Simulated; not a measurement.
**A series of single points on Ru**

System: Ru (P2₁/m, 2 atoms in the cell).
Method: DFT PBEsol, scalar-relativistic, plane waves, PAW, PAW set soft_1, no spin polarisation.

The 6 runs differ only in the geometry, by a shift of atoms along one path in a fixed cell. The shift s is measured from run 4: Ru2 moves along the Cartesian direction (0.00, −1.00, 0.00), and Ru1 with it in fixed proportion. The structure derives from an entry of the Crystallography Open Database.

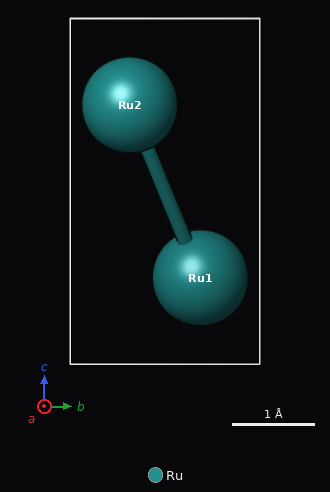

Figure 1. The structure of run 4 (ball-and-stick view of the cell of the calculation, along the a axis; atoms are numbered from 1 in the order of the input).

## Input of run 4
```yaml
crystal:
  lattice:
    - [2.6896847532, 0.0, 0.0]
    - [-1.3448423766, 2.3293353245, 0.0]
    - [0.0, 0.0, 4.2523798378]
  atoms:
    - { symbol: Ru, position: [0.3259950226, 0.6867153044, 0.25] }
    - { symbol: Ru, position: [0.6740049774, 0.3132846956, 0.75] }
basis:
  ecutwfc: 420
kpoints:
  mp_grid: { grid: [18, 18, 10] }
hamiltonian:
  xc: pbesol
  pseudopotentials: { kind: paw, paw: { folder: soft_1 } }
scf:
  occupations: { method: gaussian, width: 0.15 }
output:
  forces: true
  stress: true
  eigenvalues: true
```

Command:
```bash
dft run input.yaml --threads 1 --pin off --max-ram 2048MiB --backend cpu --events-out ev --progress --plain --runs-dir out
```

Run 3 differs from it as follows:
```diff
-    - { symbol: Ru, position: [0.3259950226, 0.6867153044, 0.25] }
-    - { symbol: Ru, position: [0.6740049774, 0.3132846956, 0.75] }
+    - { symbol: Ru, position: [0.3159707038, 0.6666666667, 0.25] }
+    - { symbol: Ru, position: [0.6840292962, 0.3333333333, 0.75] }
```

## Results, with one run withheld

```tsv
run	shift s of Ru2 (Å)	free energy per atom, from the lowest run given (meV)	pressure (GPa)	force along the path (eV/Å)
1	−0.1400	49.35	2.25	2.840
2	−0.0934	0.00	0.96	1.400
3	−0.0467	?	?	?
4	0.0000	1.21	0.92	−1.395
5	0.0466	48.18	2.29	−2.612
6	0.0933	121.96	4.59	−3.681
```

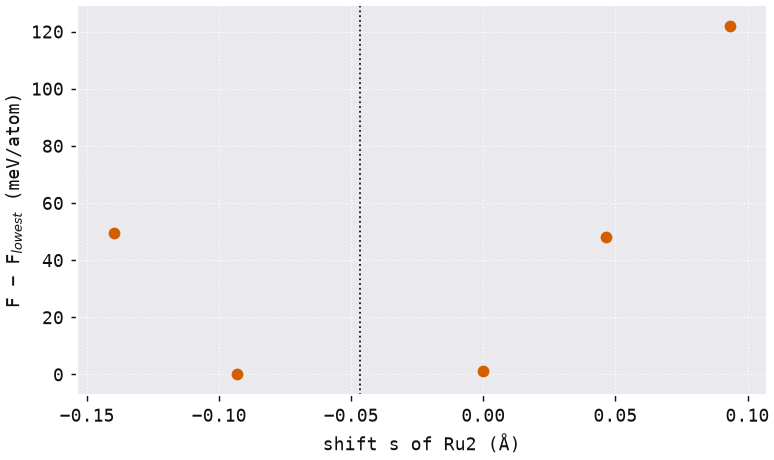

Figure 2. Free energy per atom of the runs given; the dotted line marks run 3.

What should run 3 give?

A cubic polynomial in the coordinate, fitted to the 5 runs given, misses them by at most 0.23 meV per atom. With x = s + 0.0187, it reads F = −9.0008 + 428.16 x + 7043.3 x² − 3753.9 x³ (meV per atom). At run 3 it gives −15.38 meV per atom, and the run itself gives −15.77. The slope of the fit gives a force −dF/ds of −0.050 eV/Å along the path (summed over the atoms that move), and the printed forces give −0.042 eV/Å. The fit has its minimum at s = −0.0484 Å.

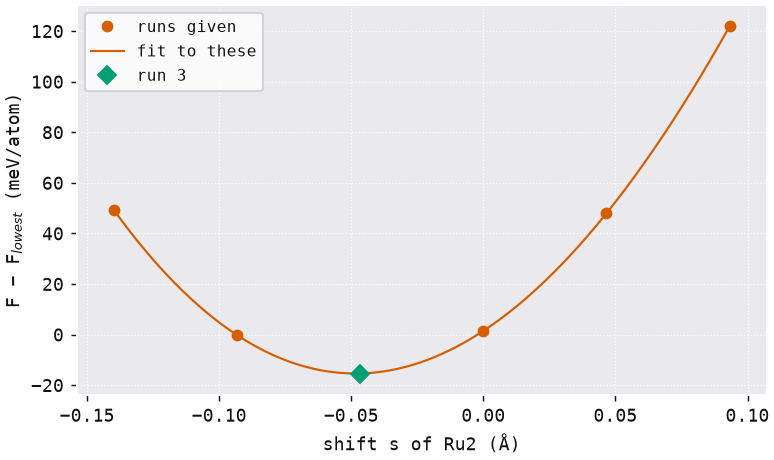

Figure 3. The fit and the withheld run.

## Output, shortened to warnings, some set-up lines, iterations and results (run 3)
```
Warning: [file] the record states the generating functional pbe (its physics header spells it `PBE`), which answers neither for hamiltonian.xc's functional nor for the pbesol family's — results may be inconsistent (PPs are generated against a specific XC)
Basis set: ecut = 420 eV, 537 PW (Γ), exchange–correlation on 36×36×60 points (8 copies of the dense FFT grid, shifted against one another)
Symmetry: 4 space group operations
k-points: 984 of 3240
Initial density: superposition of atomic densities (chi_scale 0.1, normalization cell)
[...]
SCF iter   1: F=—  HF=-11634.524514 eV  |F-HF|=—  |Δ(HF+E_count)|=         —  Δρ=1.31e-1  dr2=4.33e0  ethr=3.10e-3  ⟨swp⟩=4.9  Hψ=75815  notcnv=0
SCF iter   2: F=—  HF=-11633.472449 eV  |F-HF|=—  |Δ(HF+E_count)|=    1.05e0  Δρ=7.00e-2  dr2=1.23e0  ethr=3.10e-3  ⟨swp⟩=2.3  Hψ=39824  notcnv=0  defer=140
SCF iter   3: F=—  HF=-11633.068541 eV  |F-HF|=—  |Δ(HF+E_count)|=   4.04e-1  Δρ=3.90e-3  dr2=1.66e-3  ethr=3.10e-3  ⟨swp⟩=2.0  Hψ=31068  notcnv=0  defer=140
SCF iter   4: F=—  HF=-11633.070482 eV  |F-HF|=—  |Δ(HF+E_count)|=   1.94e-3  Δρ=4.20e-4  dr2=2.73e-5  ethr=5.18e-6  ⟨swp⟩=2.4  Hψ=42033  notcnv=0  defer=122
SCF iter   5: F=—  HF=-11633.070478 eV  |F-HF|=—  |Δ(HF+E_count)|=   4.19e-6  Δρ=1.65e-4  dr2=4.98e-6  ethr=8.54e-8  ⟨swp⟩=2.0  Hψ=32718  notcnv=0  defer=122
SCF iter   6: F=-11633.070476 eV  HF=-11633.070476 eV  |F-HF|=3.79e-8  |Δ(HF+E_count)|=   1.98e-6  Δρ=2.31e-5  dr2=5.94e-8  ethr=3.13e-10  ⟨swp⟩=4.1  Hψ=92814  notcnv=0
SCF 1 converged in 6 iterations: F = -11633.070476 eV  dr2 = 5.94e-8
SCF converged after 6 iterations
Free energy (F): -11633.070476 eV
Harris-Foulkes:  -11633.070476 eV  (|F-HF|=3.79e-8)
Internal energy: -11633.051437 eV  (E = F + TS)
E sigma→0 (E₀):  -11633.060956 eV
Entropy (-TS):   -0.019039 eV (-9.520 meV/atom)
Fermi energy:    23.730635 eV
--- Per-component energies (eV) ---
  E_band       = -100.613377
  E_kinetic    = 921.730418
  E_local      = -2501.866222  (includes V_loc(G=0)·N_el)
  E_nonlocal   = 828.600001
  E_hartree    = 827.167472
  E_xc         = -338.996277
  E_vxc        = -430.109085  (∫ρ·V_xc dr)
  E_paw        = -6880.027808  (= ΣΔE_a)
  E_vpaw       = -573.296396  (= ΣTr[D̂ρ^β])
  E_aug_tail   = 0.001185  (compensation charges beyond the density's cutoff)
  E_ewald      = -4490.166800
  E_core_change = 0.506593  (= ΣΔE_core)
  E_smearing   = -0.019039  (= −TS)
  E_closure    = 0.000000  (closes the sum)
  Σ components = -11633.070476   (vs F -11633.070476, Δ=0.00e0)
--- Forces (eV/Å), atoms counted from 1 ---
  atom   1  Ru     0.70492583    -0.02078598     0.00000000
  atom   2  Ru    -0.70492583     0.02078598     0.00000000
  max |Σ_I F_I| component: 1.11e-16 eV/Å
--- Stress (GPa, compression-positive) ---
        0.205406       1.743859       0.000000
        1.743859       0.329275       0.000000
        0.000000       0.000000       0.918046
  P = ⅓ Tr σ = 0.4842 GPa (4.842 kbar)
```

Warnings of the run: the PAW datasets were made with another functional.

Time and hardware: 6 timed runs behind this (PBEsol single point; inputs of 2 atoms) needed 11 to 13 s of wall time each (median 12 s), on one thread of Intel Xeon 6975P-C (Granite Rapids). The hosts were shared, and the program was a development build.
